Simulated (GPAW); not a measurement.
# Dielectric function of CsCl

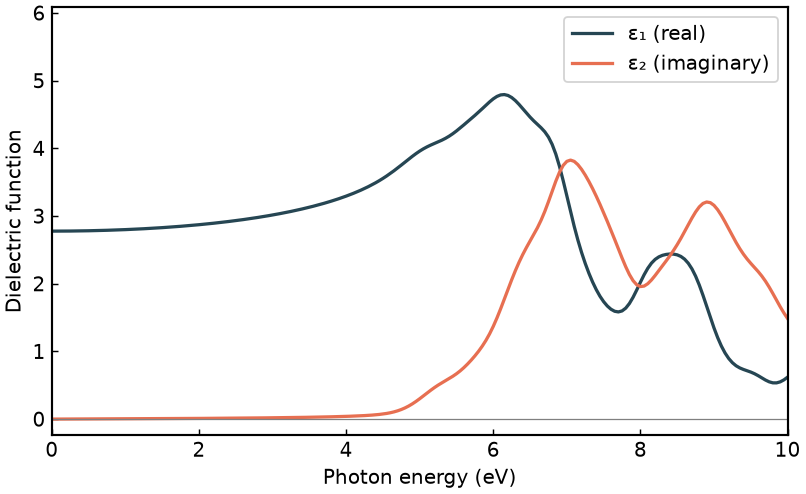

CsCl in the cubic space group Pm3̄m; a = 4.123 Å. The response was computed with LDA in GPAW, with local fields in the random-phase approximation (RPA), on a mesh of 12 × 12 × 12 k-points, with Lorentzian lines of 0.20 eV full width, widened afterwards by a Gaussian of 0.38 eV to dampen the ripples of the k-mesh.

With the ions held still, the dielectric constant at zero frequency is 2.78; its root, 1.67, is the refractive index between the lattice vibrations and the gap. ε₂ is largest at 7.1 eV, where it reaches 3.83, with a further clear peak at 8.9 eV. ε₁ stays positive throughout the range shown. The smallest vertical gap on the mesh is 4.85 eV.

Small bumps, above all near the onset, can be left over from the k-mesh. No excitons are included, and in a crystal with so wide a gap they dominate the measured onset. Since LDA tends to underestimate gaps, a measured spectrum probably starts at higher energy, and what the run absorbs below the true gap is an error of the functional.

Measured cost of this study's runs, whether or not they are used above (GPAW, LDA, CsCl, 2 atoms, cutoff 450 eV), all on 1 thread of AMD EPYC 9R45 (Zen 5), shared host:

| run | k-mesh | local-field cutoff | wall time |
| --- | --- | --- | --- |
| SCF | 6×6×6 | – | 2.3 s |
| states at fixed density | 12×12×12 | – | 50 s |
| dielectric function | 12×12×12 | 60 eV | 7.1 s |

Each time is that of one step. Some steps read the files of earlier runs, which need not all be listed here.
